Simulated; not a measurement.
**Si: single-point calculation**

The run: single-point calculation of Si (32 atoms in the cell). Method and program: DFT, PBE, plane waves, norm-conserving potentials, no spin polarisation.

The structure derives from a Materials Project entry.

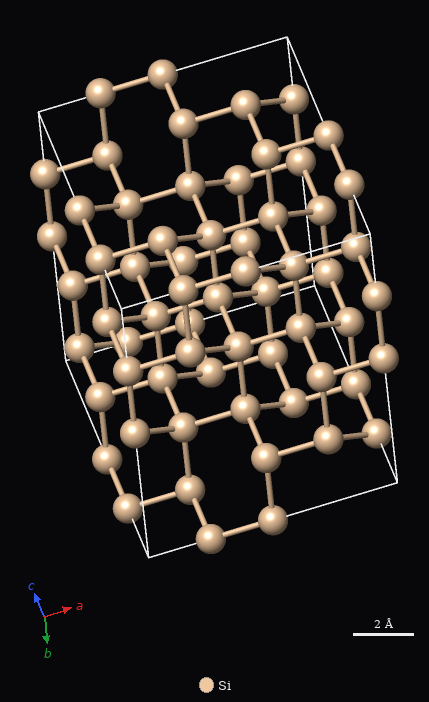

**Figure 1.** The structure as given in the input (ball-and-stick view of the cell of the calculation, seen at an oblique angle).

Input
```yaml
crystal:
  lattice:
    - [5.4700937543, 5.4700937543, -5.4700937543]
    - [-5.4700937543, 5.4700937543, 5.4700937543]
    - [5.4700937543, -5.4700937543, 5.4700937543]
  atoms:
    - { symbol: Si, position: [0.5, 0.75, 1.0] }
    - { symbol: Si, position: [0.25, 0.75, 0.25] }
    - { symbol: Si, position: [0.0, 0.75, 0.5] }
    - { symbol: Si, position: [0.5, 1.0, 0.75] }
    - { symbol: Si, position: [0.75, 0.75, 0.75] }
    - { symbol: Si, position: [0.25, 1.0, 1.0] }
    - { symbol: Si, position: [0.0, 0.0, 0.25] }
    - { symbol: Si, position: [0.5, 0.25, 0.5] }
    - { symbol: Si, position: [0.75, 0.0, 0.5] }
    - { symbol: Si, position: [0.25, 0.25, 0.75] }
    - { symbol: Si, position: [0.0, 0.25, 0.0] }
    - { symbol: Si, position: [0.5, 0.5, 0.25] }
    - { symbol: Si, position: [0.75, 0.25, 0.25] }
    - { symbol: Si, position: [0.25, 0.5, 0.5] }
    - { symbol: Si, position: [0.0, 0.5, 0.75] }
    - { symbol: Si, position: [0.75, 0.5, 0.0] }
    - { symbol: Si, position: [0.25, 0.5, 0.75] }
    - { symbol: Si, position: [0.0, 0.5, 0.0] }
    - { symbol: Si, position: [0.75, 0.5, 0.25] }
    - { symbol: Si, position: [0.25, 0.75, 0.5] }
    - { symbol: Si, position: [0.5, 0.5, 0.5] }
    - { symbol: Si, position: [0.0, 0.75, 0.75] }
    - { symbol: Si, position: [0.75, 0.75, 0.0] }
    - { symbol: Si, position: [0.25, 0.0, 0.25] }
    - { symbol: Si, position: [0.5, 0.75, 0.25] }
    - { symbol: Si, position: [0.0, 0.0, 0.5] }
    - { symbol: Si, position: [0.75, 0.0, 0.75] }
    - { symbol: Si, position: [0.25, 0.25, 0.0] }
    - { symbol: Si, position: [0.5, 0.0, 0.0] }
    - { symbol: Si, position: [0.0, 0.25, 0.25] }
    - { symbol: Si, position: [0.75, 0.25, 0.5] }
    - { symbol: Si, position: [0.5, 0.25, 0.75] }
basis:
  xc_grid: 2
kpoints:
  mp_grid: { grid: [3, 3, 3], shift: [0.0, 0.0, 0.0] }
hamiltonian:
  xc: pbe
  pseudopotentials: { kind: nc }
scf:
  occupations: { method: gaussian, width: 0.01 }
output:
  forces: true
  eigenvalues: true
  stress: true
```

Run on 4 threads of Intel Xeon @ 2.70GHz, 189 GiB of memory available, shared host.

Command:
```bash
dft run input.yaml --threads 4 --pin off --max-ram 8192MiB --backend cpu --events-out ev --progress --plain --runs-dir out
```

What the program printed
```
Engine: dft, x86_64-unknown-linux-gnu
Pseudopotentials: kind: nc
Pseudopotential: Si, nc, valence charge 4, recommended cutoff 489.804952 eV (normal), Si.nc.paw
Functional definition: PBE
  parameter kappa = 0.804
  parameter beta = 0.06672455060314922
  exchange = pbe_x(kappa = kappa, mu = beta*pi^2/3)
  correlation = pbe_c(beta = beta)
Crystal: 32 atoms, lattice volume = 654.703 Å³
Basis set: ecut = 489.804952 eV, 15995 PW (Γ), exchange–correlation on 144×144×144 points (8 copies of the dense FFT grid, shifted against one another)
Bands: 96, of which v1, the nominal top of the filled ones, is band 64 counted from 1 (63 counted from 0)
Symmetry: 768 space group operations
Space group: Fd-3m (ITA 227), of the structure as read, at distance tolerance 8.7e-5 Å
k-points: 4 of 27
Non-local potential: Si, projectors of the file, l = 0: 2, l = 1: 2, l = 2: 2
Initial density: superposition of atomic densities (chi_scale 0.1, normalization cell)
Initial wavefunctions: pseudopotential atomic-orbital guess
Functional: x = pbe(κ = 0.804, μ = 0.2195149727645171), c = pbe(β = 0.06672455060314922)
SCF iter   1: F=—  HF=-3686.420867 eV  |F-HF|=—  |Δ(HF+E_count)|=         —  Δρ=4.46e-2  dr2=1.19e1  ethr=3.10e-3  ⟨swp⟩=7.2  Hψ=1931  notcnv=0  defer=25
preconditioner: auto → Resta (q_TF=auto, 2.079 Å⁻¹)  ε∞=5.3  [insulator: Δε(μ)=1.028 eV  Ē_g=7.922 eV  σ=0.010 eV  W_gap=1.00  n_scr=86 (ndim 8)  ℏωp=16.4 eV  f_vac=0.000  D(μ)=0.00/eV (n_scr^D=0)  ε∞_Penn≈5.3]
SCF iter   2: F=—  HF=-3684.755275 eV  |F-HF|=—  |Δ(HF+E_count)|=    1.67e0  Δρ=2.59e-2  dr2=4.26e0  ethr=3.10e-3  ⟨swp⟩=1.0  Hψ=444  notcnv=0  defer=35
SCF iter   3: F=—  HF=-3683.834615 eV  |F-HF|=—  |Δ(HF+E_count)|=   9.21e-1  Δρ=2.53e-3  dr2=3.17e-2  ethr=3.10e-3  ⟨swp⟩=2.5  Hψ=540  notcnv=0  defer=4
automatic band count: iteration 3 solves 77 bands in place of 96: the levels show a gap, and the empty bands left out lie too high to hold charge; the band table lists the bands solved (type scf.n_extra_bands for more)
SCF iter   4: F=—  HF=-3683.878915 eV  |F-HF|=—  |Δ(HF+E_count)|=   4.43e-2  Δρ=4.27e-4  dr2=1.72e-3  ethr=2.48e-5  ⟨swp⟩=3.2  Hψ=577  notcnv=0  defer=30
SCF iter   5: F=—  HF=-3683.880685 eV  |F-HF|=—  |Δ(HF+E_count)|=   1.77e-3  Δρ=5.00e-5  dr2=8.79e-6  ethr=1.34e-6  ⟨swp⟩=2.0  Hψ=556  notcnv=0  defer=30
SCF iter   6: F=—  HF=-3683.880710 eV  |F-HF|=—  |Δ(HF+E_count)|=   2.52e-5  Δρ=3.18e-6  dr2=3.74e-8  ethr=7.81e-11  ⟨swp⟩=13.8  Hψ=2070  notcnv=0
SCF iter   7: F=-3683.880711 eV  HF=-3683.880711 eV  |F-HF|=3.65e-9  |Δ(HF+E_count)|=   1.54e-7  Δρ=3.95e-7  dr2=4.59e-10  ethr=2.92e-11  ⟨swp⟩=2.0  Hψ=946  notcnv=0
SCF 1 converged in 7 iterations: F = -3683.880711 eV  dr2 = 4.59e-10
SCF converged after 7 iterations
Free energy (F): -3683.880711 eV
Harris-Foulkes:  -3683.880711 eV  (|F-HF|=3.65e-9)
Internal energy: -3683.880711 eV  (E = F + TS)
E sigma→0 (E₀):  -3683.880711 eV
Fermi energy:    6.383770 eV
--- Per-component energies (eV) ---
  E_band       = 128.285476
  E_kinetic    = 1324.578248
  E_local      = -963.501706  (includes V_loc(G=0)·N_el)
  E_nonlocal   = 683.603468
  E_hartree    = 242.396661
  E_xc         = -1340.781317
  E_vxc        = -1401.187661  (∫ρ·V_xc dr)
  E_ewald      = -3630.176065
  E_smearing   = -0.000000  (= −TS)
  E_closure    = 0.000000  (closes the sum)
  Σ components = -3683.880711   (vs F -3683.880711, Δ=0.00e0)
--- Forces (eV/Å), atoms counted from 1 ---
  atom   1  Si    -0.00000000     0.00000000    -0.00000000
  atom   2  Si     0.00000000     0.00000000    -0.00000000
  atom   3  Si     0.00000000     0.00000000    -0.00000000
  atom   4  Si    -0.00000000     0.00000000     0.00000000
  atom   5  Si     0.00000000     0.00000000    -0.00000000
  atom   6  Si     0.00000000     0.00000000    -0.00000000
  atom   7  Si     0.00000000     0.00000000    -0.00000000
  atom   8  Si     0.00000000     0.00000000    -0.00000000
  atom   9  Si     0.00000000     0.00000000    -0.00000000
  atom  10  Si     0.00000000     0.00000000    -0.00000000
  atom  11  Si     0.00000000     0.00000000    -0.00000000
  atom  12  Si    -0.00000000     0.00000000     0.00000000
  atom  13  Si    -0.00000000     0.00000000    -0.00000000
  atom  14  Si     0.00000000     0.00000000    -0.00000000
  atom  15  Si     0.00000000     0.00000000    -0.00000000
  atom  16  Si     0.00000000     0.00000000     0.00000000
  atom  17  Si    -0.00000000     0.00000000     0.00000000
  atom  18  Si    -0.00000000    -0.00000000     0.00000000
  atom  19  Si     0.00000000    -0.00000000     0.00000000
  atom  20  Si     0.00000000    -0.00000000     0.00000000
  atom  21  Si     0.00000000    -0.00000000     0.00000000
  atom  22  Si     0.00000000    -0.00000000     0.00000000
  atom  23  Si     0.00000000    -0.00000000     0.00000000
  atom  24  Si     0.00000000    -0.00000000     0.00000000
  atom  25  Si    -0.00000000     0.00000000     0.00000000
  atom  26  Si     0.00000000    -0.00000000     0.00000000
  atom  27  Si     0.00000000     0.00000000     0.00000000
  atom  28  Si     0.00000000     0.00000000    -0.00000000
  atom  29  Si    -0.00000000    -0.00000000     0.00000000
  atom  30  Si     0.00000000    -0.00000000     0.00000000
  atom  31  Si     0.00000000     0.00000000     0.00000000
  atom  32  Si    -0.00000000     0.00000000     0.00000000
  max |Σ_I F_I| component: 6.33e-17 eV/Å
--- Stress (GPa, compression-positive) ---
       -0.026179      -0.000000       0.000000
        0.000000      -0.026179       0.000000
       -0.000000       0.000000      -0.026179
  P = ⅓ Tr σ = -0.0262 GPa (-0.262 kbar)
--- Band table (eV) ---
  k-point 0: bands = ["-5.8109", "-3.8086", "-3.8086", "-3.8086", "-3.8086", "-3.8086", "-3.8086", "-3.8086", "-3.8086", "-3.8086", "-3.8086", "-3.8086", "-3.8086", "-1.7455", "-1.7455", "-1.7455", "-1.7455", "-1.7455", "-1.7455", "0.5612", "0.5612", "0.5612", "0.5612", "0.5612", "0.5612", "0.5612", "0.5612", "0.5612", "0.5612", "0.5612", "0.5612", "2.3360", "2.3360", "2.3360", "2.3360", "2.3360", "2.3360", "2.3360", "2.3360", "2.3360", "2.3360", "2.3360", "2.3360", "3.2099", "3.2099", "3.2099", "3.2099", "3.2099", "3.2099", "4.7029", "4.7029", "4.7029", "4.7029", "4.7029", "4.7029", "4.7029", "4.7029", "4.7029", "4.7029", "4.7029", "4.7029", "6.0091", "6.0091", "6.0091", "6.7586", "6.7586", "6.7586", "6.7586", "6.7586", "6.7586", "8.4391", "8.4391", "8.4391", "8.4391", "8.4391", "8.4391", "8.4391"]
  k-point 1: bands = ["-5.5735", "-4.8798", "-4.2304", "-4.2304", "-4.2304", "-4.2304", "-3.5672", "-3.5672", "-3.1580", "-3.1580", "-3.1580", "-3.1580", "-2.8580", "-2.8580", "-2.6172", "-1.8899", "-1.4863", "-0.7128", "-0.4721", "-0.4721", "-0.4721", "-0.4721", "-0.4533", "-0.4533", "0.3923", "0.3923", "0.7855", "0.7855", "0.7855", "0.7855", "1.6952", "2.2488", "2.3041", "2.4853", "2.4853", "2.4853", "2.4853", "2.5149", "2.5149", "2.9489", "2.9489", "3.1425", "3.1425", "3.3991", "3.6120", "3.6120", "3.6120", "3.6120", "3.6480", "3.7618", "3.7618", "3.9356", "4.0756", "4.0756", "4.0756", "4.0756", "4.4140", "4.7206", "4.7206", "4.7206", "4.7206", "5.1656", "5.4499", "5.8908", "6.9760", "7.2517", "7.2517", "7.5928", "7.7679", "7.7679", "8.5553", "8.6150", "8.6150", "8.6150", "8.6150", "8.6249", "8.6249"]
  k-point 2: bands = ["-5.1082", "-5.1082", "-5.1082", "-4.4621", "-3.7579", "-3.7579", "-3.7579", "-3.3750", "-3.3750", "-3.3750", "-2.6799", "-2.6799", "-2.6799", "-2.6799", "-2.6799", "-2.6799", "-0.6791", "-0.6791", "-0.6791", "-0.6791", "-0.6791", "-0.6791", "-0.5216", "-0.5216", "-0.5216", "0.5807", "0.5807", "0.5807", "0.7328", "2.1435", "2.1435", "2.1435", "2.1435", "2.1435", "2.1435", "2.6010", "2.6010", "2.6010", "3.0789", "3.0789", "3.0789", "3.2724", "3.2724", "3.2724", "3.4420", "3.4420", "3.4420", "3.4420", "3.4420", "3.4420", "3.8077", "3.8077", "3.8077", "4.2641", "4.2641", "4.2641", "4.9234", "4.9234", "4.9234", "5.0231", "5.0231", "5.0896", "5.0896", "5.0896", "7.4586", "7.4586", "7.4586", "7.6867", "7.9014", "7.9014", "7.9014", "7.9014", "7.9014", "7.9014", "8.0425", "8.0425", "8.0425"]
  k-point 3: bands = ["-5.3359", "-4.6412", "-4.6412", "-4.6412", "-4.6412", "-3.9426", "-3.6137", "-3.6137", "-3.6137", "-3.6137", "-2.3685", "-2.3685", "-2.3685", "-2.3685", "-1.6327", "-1.6327", "-1.6327", "-1.6327", "-0.8659", "-0.8659", "-0.8659", "-0.8659", "-0.5945", "-0.5945", "-0.5945", "-0.5945", "1.0095", "1.8947", "1.8947", "1.8947", "1.8947", "2.0925", "2.0925", "2.0925", "2.0925", "2.4453", "2.4453", "2.4453", "2.4453", "2.9984", "2.9984", "2.9984", "2.9984", "3.6375", "3.6375", "3.7276", "3.7276", "3.7276", "3.7276", "3.9469", "4.1565", "4.1565", "4.1565", "4.1565", "4.4103", "4.4103", "4.4103", "4.4103", "4.7940", "4.7940", "4.7940", "4.7940", "4.8411", "4.8411", "6.7631", "7.7158", "7.8011", "7.8011", "7.8011", "7.8011", "8.0056", "8.0056", "8.0056", "8.0056", "8.0287", "8.7576", "8.7576"]
```

Results in brief

- outcome: converged
- space group (tolerance 0.01 Å): Fd-3m (227)
- electrons treated: 128
- free energy: −3683.8807 eV
- Fermi energy: 6.384 eV
- gap on the k-point mesh: 0.75 eV
- pressure: −0.03 GPa
- largest force (length of the vector): under 0.001 eV/Å
- wall time: 13 s (CPU time 46 s)
- peak memory: 2.2 GiB

Remarks

Settings chosen away from the usual ones: hamiltonian.pseudopotentials set to {"kind": "nc"}; basis.ecutwfc removed.
